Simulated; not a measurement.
## H2: geometry relaxation

H2, computed with RKS PBE0-D4/def2-TZVP.

Figures and captions count atoms from 1; the log counts them from 0 in places.

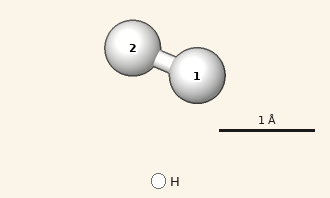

**Figure 1.** The input geometry (ball-and-stick view, seen at an oblique angle; atoms are numbered from 1 in the order of the input). Bond lengths as drawn: H–H 0.75 Å.

### The input
```yaml
crystal:
  periodic: [false, false, false]
  atoms:
    - {symbol: H, position_ang: [1.998648, 3.170911, 0.599984]}
    - {symbol: H, position_ang: [1.670715, 3.842241, 0.620695]}
basis:
  gaussian: {orbitals: def2-TZVP}
hamiltonian: {xc: pbe0, dispersion: d4}
relax: {f_tol: 0.005, max_steps: 200}
```

Run on 4 CPU threads, shared host.

Command:
```bash
dft run in.yaml --threads 4 --pin off --events-out ev --progress --plain --max-ram 41984MiB --backend cpu
```

### Output
```
Functional definition: PBE0
  name "PBE0"
  cite "Adamo & Barone, J. Chem. Phys. 110, 6158 (1999) doi:10.1063/1.478522"
  cite "Perdew, Burke & Ernzerhof, Phys. Rev. Lett. 77, 3865 (1996) doi:10.1103/PhysRevLett.77.3865"
  parent pbe
  parameter a = 0.25
  parameter kappa = 0.804
  parameter beta = 0.06672455060314922
  exchange = (1 - a)*pbe_x(kappa = kappa, mu = beta*pi^2/3) + a*exact_x
  correlation = pbe_c(beta = beta)
88 factors; their error is unknown
mean field evaluation 1: about -31.7046 eV, gradient 5.0e0 eV
mean field evaluation 2: about -31.7888 eV, gradient 7.3e-1 eV
mean field evaluation 4: about -31.7886 eV, gradient 6.0e-2 eV
mean field evaluation 8: about -31.7886 eV, gradient 1.7e-5 eV
mean field -31.78862122 eV, -1.1682102826 hartree, gradient 1.7e-5 eV, S^2 0.000000; 0 other end points of the search recorded, 0 dependent functions left out
the calculation of the forces begins
reference -31.78863709 eV, -1.1682108658 hartree; 1, 1 occupied and 11, 11 virtual orbitals, 88 factors
relax step   1: F+E_penalty+E_count = -31.79022820 eV  Δ(F+E_penalty+E_count) = +0.000e0 eV  max|allowed force component| = 4.245e-2 eV/Å  Δτ_max = 0.0000 Å  (15 SCF iters, accepted)
these checks for a lower state are left out or cut short: starts, cluster_reference, orbital_swaps, neighbouring_geometries, increment
88 factors; their error is unknown
mean field evaluation 16: about -31.7887 eV, gradient 5.6e-6 eV
mean field -31.78865273 eV, -1.1682114407 hartree, gradient 5.6e-6 eV, S^2 0.000000; 0 other end points of the search recorded, 0 dependent functions left out
the calculation of the forces begins
reference -31.78866859 eV, -1.1682120237 hartree; 1, 1 occupied and 11, 11 virtual orbitals, 88 factors
relax step   2: F+E_penalty+E_count = -31.79025928 eV  Δ(F+E_penalty+E_count) = -3.108e-5 eV  max|allowed force component| = 1.012e-3 eV/Å  Δτ_max = 0.0006 Å  (14 SCF iters, accepted)
88 factors; their error is unknown
mean field -31.78865273 eV, -1.1682114407 hartree, gradient 5.6e-6 eV, S^2 0.000000; 1 other end points of the search recorded, 0 dependent functions left out
the calculation of the forces begins
reference -31.78866859 eV, -1.1682120237 hartree; 1, 1 occupied and 11, 11 virtual orbitals, 88 factors
Total energy: -31.79027514 eV, -1.1682710633 hartree
Atom 0 at     1.998367     3.171487     0.600002 Å, force    -0.000494     0.001012     0.000031 eV/Å
Atom 1 at     1.670996     3.841665     0.620677 Å, force     0.000494    -0.001012    -0.000031 eV/Å
Dipole moment:     0.000000    -0.000000    -0.000000 e Å
```

### Trajectory as extended XYZ (Å, eV, eV/Å), 2 frames, from step=1 to step=2
```
2
Properties=species:S:1:pos:R:3:forces:R:3 step=1 energy=-31.79023
H     1.9986    3.1709    0.6000   -0.0207   0.0425   0.0013
H     1.6707    3.8422    0.6207    0.0207  -0.0425  -0.0013
2
Properties=species:S:1:pos:R:3:forces:R:3 step=2 energy=-31.79026
H     1.9984    3.1715    0.6000   -0.0005   0.0010   0.0000
H     1.6710    3.8417    0.6207    0.0005  -0.0010   0.0000
```

### Summary

```tsv
quantity	value
outcome	converged
total energy	−31.7903 eV
mean-field energy	−31.7887 eV
dispersion energy	−0.0016 eV
SCF solution under orbital rotations	stable
largest force (length of the vector) at the end	0.001 eV/Å
dipole moment	0.00 D
peak memory	1 GiB
```

The PBE0-D4/def2-TZVP relaxation behind this (2 atoms in its input) took 0.15 s of wall time on 4 threads of AMD EPYC 7R13. The machine was shared, so the time is rough. The program was a development build.
